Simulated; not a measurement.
Run report: InBH4O3, molecular dynamics (part 1 of 3)

InBH4O3, computed with RKS revPBE/def2-SVP.

The geometry comes from this level: PBE0-D4/def2-TZVP. Figures and captions count atoms from 1; the log counts them from 0 in places.

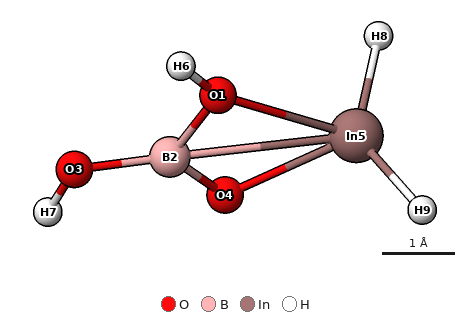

*The starting structure (ball-and-stick view, seen at a tilt; atoms are numbered from 1 in the order of the input). Sticks mark near contacts.*

Bond lengths as drawn: B–In 2.67 Å, B–O 1.33 to 1.42 Å, H–In 1.71 Å, H–O 0.96 Å and In–O 2.08 to 2.43 Å.

The input
```yaml
crystal:
  periodic: [false, false, false]
  atoms:
    - {symbol: O, position_ang: [-0.474864, 0.861670, 0.541054]}
    - {symbol: B, position_ang: [0.477680, -0.173201, 0.713016]}
    - {symbol: O, position_ang: [1.101614, -0.243181, 1.928506]}
    - {symbol: O, position_ang: [0.639505, -0.951942, -0.351568]}
    - {symbol: In, position_ang: [-0.702699, -0.096112, -1.685791]}
    - {symbol: H, position_ang: [-0.624869, 1.448901, 1.284308]}
    - {symbol: H, position_ang: [1.726868, -0.970629, 1.954225]}
    - {symbol: H, position_ang: [-2.209902, -0.897571, -1.662448]}
    - {symbol: H, position_ang: [0.066667, 1.022065, -2.721313]}
basis:
  gaussian: {orbitals: def2-SVP}
hamiltonian: {xc: {name: revPBE}}
md: {timestep: 0.5 fs, n_steps: 50, ensemble: nve, temperature: 1500, initial_velocities: maxwell_boltzmann, seed: 967}
```

Run on 4 threads of Arm Neoverse V2, 23 GiB of memory available, shared host.

Command:
```bash
dft run in.yaml --threads 4 --pin off --events-out ev --progress --plain --max-ram 10444MiB
```

Log
```
Functional definition: revPBE
  name "revPBE"
  cite "Zhang & Yang, Phys. Rev. Lett. 80, 890 (1998) doi:10.1103/PhysRevLett.80.890"
  cite "Perdew, Burke & Ernzerhof, Phys. Rev. Lett. 77, 3865 (1996) doi:10.1103/PhysRevLett.77.3865"
  parameter kappa = 1.245
  parameter beta = 0.06672455060314922
  exchange = pbe_x(kappa = kappa, mu = beta*pi^2/3)
  correlation = pbe_c(beta = beta)
1131 factors; their error is unknown
mean field evaluation 1: about -12041.7721 eV, gradient 8.4e1 eV
mean field evaluation 2: about -11938.1455 eV, gradient 2.0e2 eV
mean field evaluation 4: about -12053.7291 eV, gradient 1.7e1 eV
mean field evaluation 8: about -12054.3212 eV, gradient 3.1e-1 eV
mean field evaluation 16: about -12054.2976 eV, gradient 1.0e-3 eV
mean field -12054.29763806 eV, -442.9872675023 hartree, gradient 2.9e-5 eV, S^2 0.000000; 0 other end points of the search recorded, 0 dependent functions left out
the calculation of the forces begins
reference -12054.29769879 eV, -442.9872697342 hartree; 27, 27 occupied and 75, 75 virtual orbitals, 1131 factors
md step     0: t =     0.00 fs  T =  1500.0 K  F+E_penalty+E_count = -12054.29763806 eV  E_kin = 1.357230 eV  conserved = -12052.94040807 eV  (28 SCF iters)
these checks for a lower state are left out or cut short: starts, cluster_reference, orbital_swaps, neighbouring_geometries, increment
1131 factors; their error is unknown
mean field -12054.27337459 eV, -442.9863758361 hartree, gradient 2.6e-5 eV, S^2 0.000000; 0 other end points of the search recorded, 0 dependent functions left out
the calculation of the forces begins
reference -12054.27343568 eV, -442.9863780814 hartree; 27, 27 occupied and 75, 75 virtual orbitals, 1131 factors
md step     1: t =     0.50 fs  T =  1476.7 K  F+E_penalty+E_count = -12054.27337459 eV  E_kin = 1.336133 eV  conserved = -12052.93724155 eV  (27 SCF iters)
[... from here on the SCF iterations and repeated set-up lines of each step are left out, up to the last step ...]
md step     2: t =     1.00 fs  T =  1365.3 K  F+E_penalty+E_count = -12054.16910566 eV  E_kin = 1.235393 eV  conserved = -12052.93371222 eV  (29 SCF iters)
md step     3: t =     1.50 fs  T =  1219.2 K  F+E_penalty+E_count = -12054.03424253 eV  E_kin = 1.103128 eV  conserved = -12052.93111443 eV  (29 SCF iters)
md step     4: t =     2.00 fs  T =  1081.3 K  F+E_penalty+E_count = -12053.90787706 eV  E_kin = 0.978364 eV  conserved = -12052.92951322 eV  (29 SCF iters)
md step     5: t =     2.50 fs  T =   979.8 K  F+E_penalty+E_count = -12053.81521690 eV  E_kin = 0.886562 eV  conserved = -12052.92865486 eV  (28 SCF iters)
md step     6: t =     3.00 fs  T =   930.3 K  F+E_penalty+E_count = -12053.77013125 eV  E_kin = 0.841771 eV  conserved = -12052.92836055 eV  (29 SCF iters)
md step     7: t =     3.50 fs  T =   938.0 K  F+E_penalty+E_count = -12053.77737239 eV  E_kin = 0.848755 eV  conserved = -12052.92861776 eV  (29 SCF iters)
md step     8: t =     4.00 fs  T =   998.1 K  F+E_penalty+E_count = -12053.83267439 eV  E_kin = 0.903103 eV  conserved = -12052.92957157 eV  (29 SCF iters)
md step     9: t =     4.50 fs  T =  1093.4 K  F+E_penalty+E_count = -12053.92077366 eV  E_kin = 0.989310 eV  conserved = -12052.93146388 eV  (29 SCF iters)
md step    10: t =     5.00 fs  T =  1191.4 K  F+E_penalty+E_count = -12054.01245519 eV  E_kin = 1.078017 eV  conserved = -12052.93443858 eV  (29 SCF iters)
md step    11: t =     5.50 fs  T =  1244.5 K  F+E_penalty+E_count = -12054.06403549 eV  E_kin = 1.126042 eV  conserved = -12052.93799345 eV  (29 SCF iters)
md step    12: t =     6.00 fs  T =  1202.1 K  F+E_penalty+E_count = -12054.02773216 eV  E_kin = 1.087674 eV  conserved = -12052.94005793 eV  (29 SCF iters)
md step    13: t =     6.50 fs  T =  1047.3 K  F+E_penalty+E_count = -12053.88471937 eV  E_kin = 0.947591 eV  conserved = -12052.93712816 eV  (29 SCF iters)
md step    14: t =     7.00 fs  T =   843.7 K  F+E_penalty+E_count = -12053.69230993 eV  E_kin = 0.763415 eV  conserved = -12052.92889477 eV  (29 SCF iters)
md step    15: t =     7.50 fs  T =   721.7 K  F+E_penalty+E_count = -12053.57664035 eV  E_kin = 0.653033 eV  conserved = -12052.92360747 eV  (29 SCF iters)
md step    16: t =     8.00 fs  T =   757.2 K  F+E_penalty+E_count = -12053.61346667 eV  E_kin = 0.685164 eV  conserved = -12052.92830272 eV  (29 SCF iters)
md step    17: t =     8.50 fs  T =   883.3 K  F+E_penalty+E_count = -12053.73564388 eV  E_kin = 0.799233 eV  conserved = -12052.93641072 eV  (29 SCF iters)
md step    18: t =     9.00 fs  T =   972.0 K  F+E_penalty+E_count = -12053.81904335 eV  E_kin = 0.879515 eV  conserved = -12052.93952842 eV  (29 SCF iters)
md step    19: t =     9.50 fs  T =   956.6 K  F+E_penalty+E_count = -12053.80330226 eV  E_kin = 0.865588 eV  conserved = -12052.93771397 eV  (29 SCF iters)
md step    20: t =    10.00 fs  T =   849.3 K  F+E_penalty+E_count = -12053.70289294 eV  E_kin = 0.768506 eV  conserved = -12052.93438705 eV  (29 SCF iters)
md step    21: t =    10.50 fs  T =   696.3 K  F+E_penalty+E_count = -12053.56163109 eV  E_kin = 0.630054 eV  conserved = -12052.93157695 eV  (29 SCF iters)
md step    22: t =    11.00 fs  T =   542.3 K  F+E_penalty+E_count = -12053.42041233 eV  E_kin = 0.490675 eV  conserved = -12052.92973738 eV  (30 SCF iters)
md step    23: t =    11.50 fs  T =   418.7 K  F+E_penalty+E_count = -12053.30758192 eV  E_kin = 0.378888 eV  conserved = -12052.92869388 eV  (29 SCF iters)
md step    24: t =    12.00 fs  T =   344.4 K  F+E_penalty+E_count = -12053.23987485 eV  E_kin = 0.311660 eV  conserved = -12052.92821459 eV  (29 SCF iters)
md step    25: t =    12.50 fs  T =   328.2 K  F+E_penalty+E_count = -12053.22517689 eV  E_kin = 0.296982 eV  conserved = -12052.92819500 eV  (29 SCF iters)
md step    26: t =    13.00 fs  T =   370.4 K  F+E_penalty+E_count = -12053.26384599 eV  E_kin = 0.335160 eV  conserved = -12052.92868566 eV  (30 SCF iters)
md step    27: t =    13.50 fs  T =   462.1 K  F+E_penalty+E_count = -12053.34796131 eV  E_kin = 0.418091 eV  conserved = -12052.92987023 eV  (30 SCF iters)
md step    28: t =    14.00 fs  T =   582.3 K  F+E_penalty+E_count = -12053.45885726 eV  E_kin = 0.526868 eV  conserved = -12052.93198962 eV  (29 SCF iters)
md step    29: t =    14.50 fs  T =   695.5 K  F+E_penalty+E_count = -12053.56439088 eV  E_kin = 0.629310 eV  conserved = -12052.93508103 eV  (29 SCF iters)
md step    30: t =    15.00 fs  T =   753.7 K  F+E_penalty+E_count = -12053.62032309 eV  E_kin = 0.681993 eV  conserved = -12052.93833000 eV  (29 SCF iters)
md step    31: t =    15.50 fs  T =   714.1 K  F+E_penalty+E_count = -12053.58539769 eV  E_kin = 0.646149 eV  conserved = -12052.93924851 eV  (29 SCF iters)
md step    32: t =    16.00 fs  T =   579.8 K  F+E_penalty+E_count = -12053.45929094 eV  E_kin = 0.524585 eV  conserved = -12052.93470602 eV  (29 SCF iters)
md step    33: t =    16.50 fs  T =   436.7 K  F+E_penalty+E_count = -12053.32168030 eV  E_kin = 0.395156 eV  conserved = -12052.92652476 eV  (29 SCF iters)
md step    34: t =    17.00 fs  T =   410.3 K  F+E_penalty+E_count = -12053.29519001 eV  E_kin = 0.371239 eV  conserved = -12052.92395055 eV  (29 SCF iters)
md step    35: t =    17.50 fs  T =   537.0 K  F+E_penalty+E_count = -12053.41645842 eV  E_kin = 0.485884 eV  conserved = -12052.93057458 eV  (28 SCF iters)
md step    36: t =    18.00 fs  T =   719.7 K  F+E_penalty+E_count = -12053.58912907 eV  E_kin = 0.651220 eV  conserved = -12052.93790943 eV  (28 SCF iters)
md step    37: t =    18.50 fs  T =   836.9 K  F+E_penalty+E_count = -12053.69697514 eV  E_kin = 0.757256 eV  conserved = -12052.93971951 eV  (29 SCF iters)
md step    38: t =    19.00 fs  T =   841.2 K  F+E_penalty+E_count = -12053.69855708 eV  E_kin = 0.761098 eV  conserved = -12052.93745884 eV  (29 SCF iters)
md step    39: t =    19.50 fs  T =   754.4 K  F+E_penalty+E_count = -12053.61685240 eV  E_kin = 0.682595 eV  conserved = -12052.93425787 eV  (29 SCF iters)
md step    40: t =    20.00 fs  T =   623.1 K  F+E_penalty+E_count = -12053.49544394 eV  E_kin = 0.563796 eV  conserved = -12052.93164744 eV  (28 SCF iters)
md step    41: t =    20.50 fs  T =   489.9 K  F+E_penalty+E_count = -12053.37312009 eV  E_kin = 0.443233 eV  conserved = -12052.92988678 eV  (29 SCF iters)
md step    42: t =    21.00 fs  T =   385.3 K  F+E_penalty+E_count = -12053.27742389 eV  E_kin = 0.348612 eV  conserved = -12052.92881202 eV  (29 SCF iters)
md step    43: t =    21.50 fs  T =   328.7 K  F+E_penalty+E_count = -12053.22569678 eV  E_kin = 0.297431 eV  conserved = -12052.92826542 eV  (29 SCF iters)
md step    44: t =    22.00 fs  T =   330.0 K  F+E_penalty+E_count = -12053.22684027 eV  E_kin = 0.298623 eV  conserved = -12052.92821765 eV  (29 SCF iters)
md step    45: t =    22.50 fs  T =   389.9 K  F+E_penalty+E_count = -12053.28155832 eV  E_kin = 0.352781 eV  conserved = -12052.92877706 eV  (29 SCF iters)
md step    46: t =    23.00 fs  T =   498.0 K  F+E_penalty+E_count = -12053.38078806 eV  E_kin = 0.450627 eV  conserved = -12052.93016084 eV  (29 SCF iters)
md step    47: t =    23.50 fs  T =   630.2 K  F+E_penalty+E_count = -12053.50284221 eV  E_kin = 0.570246 eV  conserved = -12052.93259598 eV  (29 SCF iters)
md step    48: t =    24.00 fs  T =   746.2 K  F+E_penalty+E_count = -12053.61112519 eV  E_kin = 0.675139 eV  conserved = -12052.93598612 eV  (28 SCF iters)
md step    49: t =    24.50 fs  T =   794.3 K  F+E_penalty+E_count = -12053.65788135 eV  E_kin = 0.718730 eV  conserved = -12052.93915092 eV  (29 SCF iters)
these checks for a lower state are left out or cut short: starts, cluster_reference, orbital_swaps, neighbouring_geometries, increment
1131 factors; their error is unknown
mean field -12053.60485971 eV, -442.9618083676 hartree, gradient 1.6e-5 eV, S^2 0.000000; 0 other end points of the search recorded, 0 dependent functions left out
the calculation of the forces begins
reference -12053.60492158 eV, -442.9618106411 hartree; 27, 27 occupied and 75, 75 virtual orbitals, 1131 factors
1131 factors; their error is unknown
mean field evaluation 416: about -12053.2102 eV, gradient 1.4e1 eV
mean field -12053.60485971 eV, -442.9618083676 hartree, gradient 1.6e-5 eV, S^2 0.000000; 1 other end points of the search recorded, 0 dependent functions left out
the calculation of the forces begins
reference -12053.60492158 eV, -442.9618106411 hartree; 27, 27 occupied and 75, 75 virtual orbitals, 1131 factors
md step    50: t =    25.00 fs  T =   735.8 K  F+E_penalty+E_count = -12053.60485971 eV  E_kin = 0.665752 eV  conserved = -12052.93910743 eV  (29 SCF iters)
```

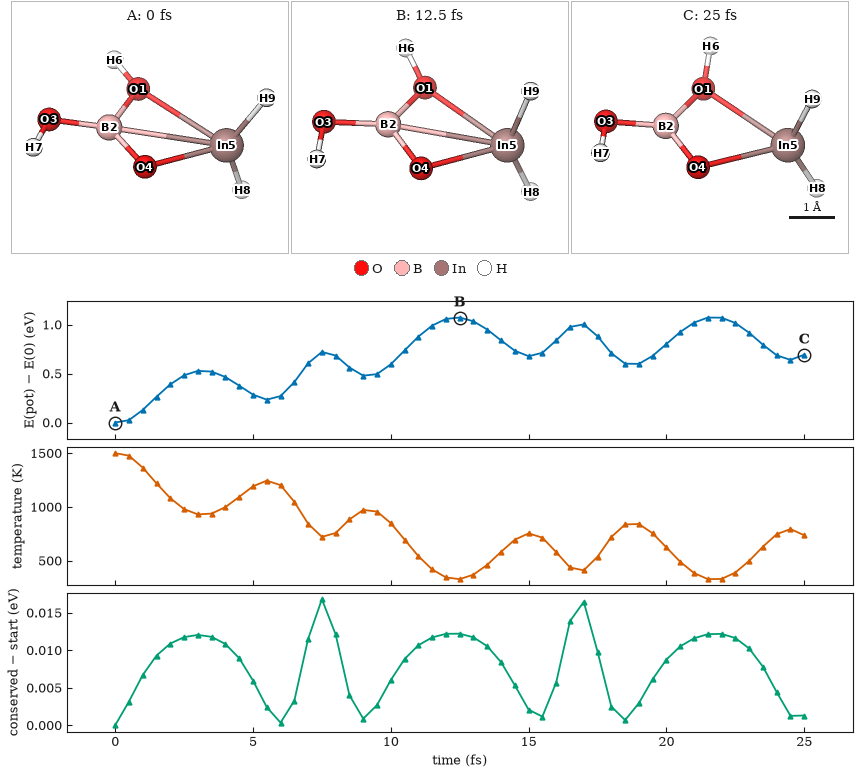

*Frames of the molecular dynamics (ball-and-stick, seen at a tilt) above the curves, on which the letters mark them.*

The trajectory kept here has 51 frames over 25 fs. The temperature starts at 1500 K, ranges from 328 to 1500 K and averages 576 K over the second half. The potential energy ends 0.693 eV above its first value. The conserved quantity stays within 0.017 eV. After an unweighted best fit of the last frame on the first, the root-mean-square displacement is 0.31 Å, and H6 has moved furthest (0.65 Å).

```
Total energy: -12053.60492158 eV, -442.9618106411 hartree
Atom 0 at    -0.600261     0.872620     0.483494 Å, force     0.411491    -0.924259     0.176469 eV/Å
Atom 1 at     0.513503    -0.161718     0.797925 Å, force    -0.660751     0.802255    -0.826109 eV/Å
Atom 2 at     1.223794    -0.318522     1.959334 Å, force    -2.039010     3.277862     1.221552 eV/Å
Atom 3 at     0.711215    -0.985492    -0.213332 Å, force    -0.841738    -0.355152    -1.371588 eV/Å
Atom 4 at    -0.718279    -0.086044    -1.699955 Å, force     0.767824    -0.469946     1.036714 eV/Å
Atom 5 at    -0.609125     1.847420     0.502943 Å, force     0.564183    -0.170494     0.596979 eV/Å
Atom 6 at     1.723125    -1.070934     1.768067 Å, force     1.848186    -2.490916    -0.329763 eV/Å
Atom 7 at    -2.191026    -0.834210    -2.011220 Å, force    -0.490207    -0.308155     0.055812 eV/Å
Atom 8 at     0.339125     0.945087    -2.471995 Å, force     0.440022     0.638804    -0.560063 eV/Å
Dipole moment:    -0.236744     0.336005    -0.254149 e Å
```

Trajectory as extended XYZ (Å, eV, eV/Å), 51 frames, from step=0 to step=50
```
9
Properties=species:S:1:pos:R:3:forces:R:3 step=0 time_fs=0.0 energy=-12054.29764 temperature=1500.0
O    -0.4749    0.8617    0.5411   -0.3450   0.1519  -0.4671
B     0.4777   -0.1732    0.7130    0.0709   0.0550   0.2523
O     1.1016   -0.2432    1.9285   -0.1311   0.4875   0.6024
O     0.6395   -0.9519   -0.3516    0.6303  -0.8562  -0.1974
In   -0.7027   -0.0961   -1.6858   -0.3866   0.1977  -0.4729
H    -0.6249    1.4489    1.2843   -0.1157   0.4295   0.5307
H     1.7269   -0.9706    1.9542    0.4416  -0.5297  -0.0107
H    -2.2099   -0.8976   -1.6624   -0.3082  -0.1585  -0.0136
H     0.0667    1.0221   -2.7213    0.1437   0.2226  -0.2237
9
Properties=species:S:1:pos:R:3:forces:R:3 step=1 time_fs=0.5 energy=-12054.27338 temperature=1476.7
O    -0.4834    0.8646    0.5358   -0.1145  -0.0203  -0.3278
B     0.4814   -0.1699    0.7122    0.0267   0.0177   0.3142
O     1.1050   -0.2458    1.9326    1.1098  -0.9665   0.5571
O     0.6412   -0.9535   -0.3488    0.5907  -0.8102  -0.2259
In   -0.7031   -0.0960   -1.6861   -0.3265   0.1165  -0.3345
H    -0.6111    1.4565    1.2798   -0.1419   0.4598   0.5107
H     1.7581   -1.0097    1.9531   -0.9531   1.0664  -0.1249
H    -2.2000   -0.8906   -1.6691   -0.4367  -0.2336  -0.0066
H     0.0761    1.0116   -2.6965    0.2455   0.3701  -0.3623
9
Properties=species:S:1:pos:R:3:forces:R:3 step=2 time_fs=1.0 energy=-12054.16911 temperature=1365.3
O    -0.4919    0.8675    0.5305    0.0951  -0.1093  -0.1011
B     0.4851   -0.1665    0.7114   -0.0164  -0.0282   0.3711
O     1.1086   -0.2485    1.9368    1.8960  -1.9083   0.4663
O     0.6430   -0.9551   -0.3460    0.5501  -0.7583  -0.2457
In   -0.7036   -0.0958   -1.6863   -0.2737   0.0361  -0.2031
H    -0.5976    1.4652    1.2766   -0.1542   0.4160   0.3993
H     1.7871   -1.0463    1.9517   -1.8868   2.1436  -0.1927
H    -2.1912   -0.8841   -1.6758   -0.5576  -0.3041  -0.0010
H     0.0861    1.0020   -2.6725    0.3476   0.5125  -0.4930
9
Properties=species:S:1:pos:R:3:forces:R:3 step=3 time_fs=1.5 energy=-12054.03424 temperature=1219.2
O    -0.5003    0.8705    0.5252    0.2928  -0.1273   0.1950
B     0.4888   -0.1632    0.7108   -0.0609  -0.0780   0.4250
O     1.1125   -0.2515    1.9410    2.3331  -2.4563   0.3397
O     0.6449   -0.9569   -0.3433    0.5089  -0.7003  -0.2558
In   -0.7041   -0.0956   -1.6866   -0.2281  -0.0389  -0.0845
H    -0.5845    1.4749    1.2743   -0.1618   0.3091   0.2132
H     1.8116   -1.0777    1.9499   -2.4628   2.8165  -0.2260
H    -2.1836   -0.8784   -1.6825   -0.6651  -0.3668   0.0027
H     0.0970    0.9936   -2.6497    0.4439   0.6419  -0.6094
9
Properties=species:S:1:pos:R:3:forces:R:3 step=4 time_fs=2.0 energy=-12053.90788 temperature=1081.3
O    -0.5088    0.8734    0.5199    0.4869  -0.0966   0.5312
B     0.4924   -0.1599    0.7102   -0.1082  -0.1289   0.4770
O     1.1168   -0.2549    1.9453    2.5313  -2.7352   0.1865
O     0.6468   -0.9588   -0.3406    0.4676  -0.6361  -0.2559
In   -0.7045   -0.0955   -1.6869   -0.1886  -0.1037   0.0155
H    -0.5718    1.4853    1.2725   -0.1731   0.1607  -0.0189
H     1.8302   -1.1023    1.9475   -2.7902   3.2079  -0.2349
H    -2.1777   -0.8736   -1.6892   -0.7534  -0.4183   0.0046
H     0.1089    0.9867   -2.6284    0.5278   0.7504  -0.7050
```

Cost: the run behind this (9 atoms in its input) needed 52 s on 4 threads of Arm Neoverse V2. The machine was shared, so the time is rough. The program was a development build.
